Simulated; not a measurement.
# ZrO₂: p-type power factor against doping

ZrO₂ (space group Fm3̄m, No. 225), a = 5.070 Å, at 600 K. The bands were computed in Quantum ESPRESSO with PBE and spin–orbit coupling on 14 × 14 × 14 k-points. Transport follows from them with one relaxation time τ for all states and with bands that stay as they are when carriers are added.

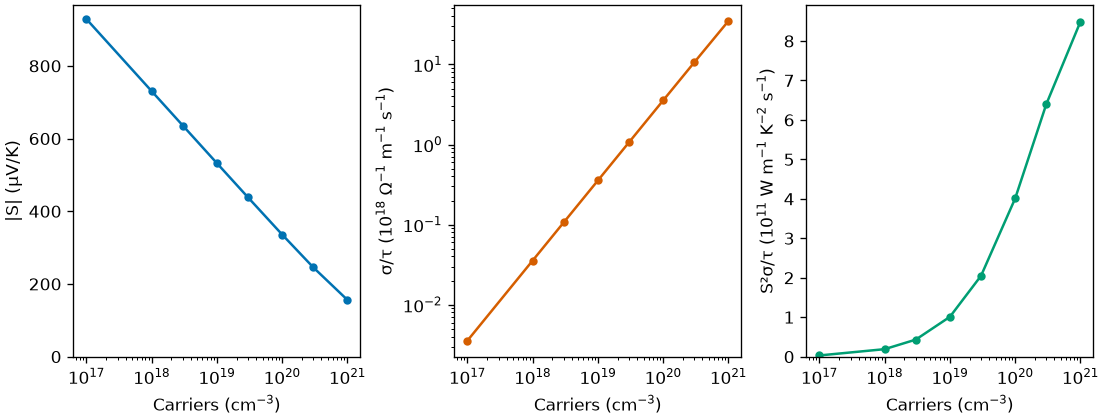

|S| falls with doping while the conductivity rises, so their combination S²σ has a best doping. Here S²σ/τ still rises at 10²¹ cm⁻³, the heaviest doping shown, where |S| is 156 µV/K. To turn this into a power factor one needs τ, which these bands don't give: with τ = 10 fs it would be 85 µW cm⁻¹ K⁻². Dopants may not dissolve in such amounts. Holes in wide-gap oxides tend to be trapped, so they may not conduct in bands at all. Pure ZrO₂ takes this form only at high temperature.

Measured cost of this study's runs, whether or not they are used above (ZrO2, 3 atoms, cutoff 84 Ry), on shared hosts:

| program | run | level | k-mesh | dense mesh | hardware | runs | wall time |
| --- | --- | --- | --- | --- | --- | --- | --- |
| Quantum ESPRESSO's pw.x | SCF | PBE | 6×6×6 | – | 8 MPI ranks of Intel Xeon 6975P-C (Granite Rapids) | 5 | 2.3 to 4 s each |
| Quantum ESPRESSO's pw.x | SCF | PBE | 8×8×8 | – | 8 MPI ranks of Intel Xeon 6975P-C (Granite Rapids) | 1 | 4.2 s |
| Quantum ESPRESSO's pw.x | states at fixed density | PBE | 20×20×20 | 20×20×20 | 8 MPI ranks of Intel Xeon 6975P-C (Granite Rapids) | 1 | 8.5 s |
| Quantum ESPRESSO's pw.x | bands at fixed density | PBE | – | – | 8 MPI ranks of Intel Xeon 6975P-C (Granite Rapids) | 9 | 1.7 to 9.4 s each |
| Quantum ESPRESSO's pw.x | relaxation of atoms | PBE | 6×6×6 | – | 8 MPI ranks of Intel Xeon 6975P-C (Granite Rapids) | 2 | 7.8 to 8.3 s each |
| Quantum ESPRESSO's ph.x | phonons by linear response | PBE | 8×8×8 | – | 8 MPI ranks of Intel Xeon 6975P-C (Granite Rapids) | 1 | 46 s |
| Quantum ESPRESSO's dynmat.x | zone-centre modes, IR and Raman | PBE | 8×8×8 | – | 1 thread of Intel Xeon 6975P-C (Granite Rapids) | 2 | 0.63 to 0.64 s each |
| Quantum ESPRESSO's pw.x | SCF | PBE, spin-orbit | 8×8×8 | – | 8 MPI ranks of Intel Xeon 6975P-C (Granite Rapids) | 1 | 11 s |
| Quantum ESPRESSO's pw.x | states at fixed density | PBE, spin-orbit | 14×14×14 | 14×14×14 | 8 MPI ranks of Intel Xeon 6975P-C (Granite Rapids) | 1 | 15 s |
| Quantum ESPRESSO's pw.x | bands at fixed density | PBE, spin-orbit | – | – | 8 MPI ranks of Intel Xeon 6975P-C (Granite Rapids) | 3 | 7 to 39 s each |

Each time is that of one step. Some steps read the files of earlier runs, which need not all be listed here.

[This study's Quantum ESPRESSO runs used version 7.5.]
